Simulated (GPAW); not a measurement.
# ¹⁹F MAS spectrum of paramagnetic VOF₂ at two spinning rates

VOF₂ (space group C2, No. 5). Each V ion has spin 1/2; the little of its spin density that sits at the other nuclei shifts their NMR lines. That density was computed in GPAW with revPBE (U = 3.2 eV on V), the atoms as given and all moments parallel, and scaled down to the polarisation that a field gives above the ordering temperature, as S(S + 1)/(T − θ), with θ set to zero, which leaves the size of the shifts rough. The spread of the sidebands comes from the dipole fields of the ions. The spectra are drawn for 9.4 T (376.7 MHz) and 320 K, with lines of a set width; real ones are often much broader and then run together.

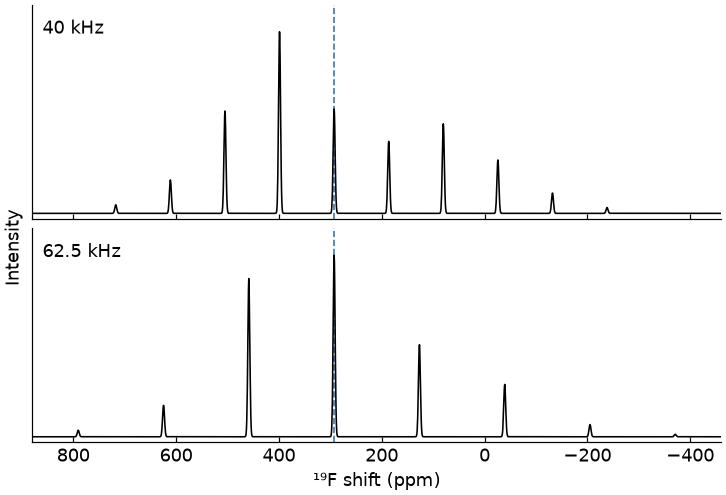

The isotropic line stands at 293 ppm (dashed) in both spectra. All others are sidebands, 106 ppm apart at 40 kHz and 166 ppm at 62.5 kHz, so they move when the rate changes and give themselves away. At 40 kHz a sideband is even stronger than the isotropic line. Orbital shifts and those from an anisotropic g aren't included. The moment is taken as spin alone, though V in this state can carry an orbital part. Whether VOF₂ takes this structure at room conditions isn't tested here.

Run time: 2.9 min on 4 MPI ranks of Arm Neoverse N1, shared host (GPAW, SCF, revPBE+U, spin-polarised, VOF2, 8 atoms, k-mesh 3×6×6, cutoff 500 eV).
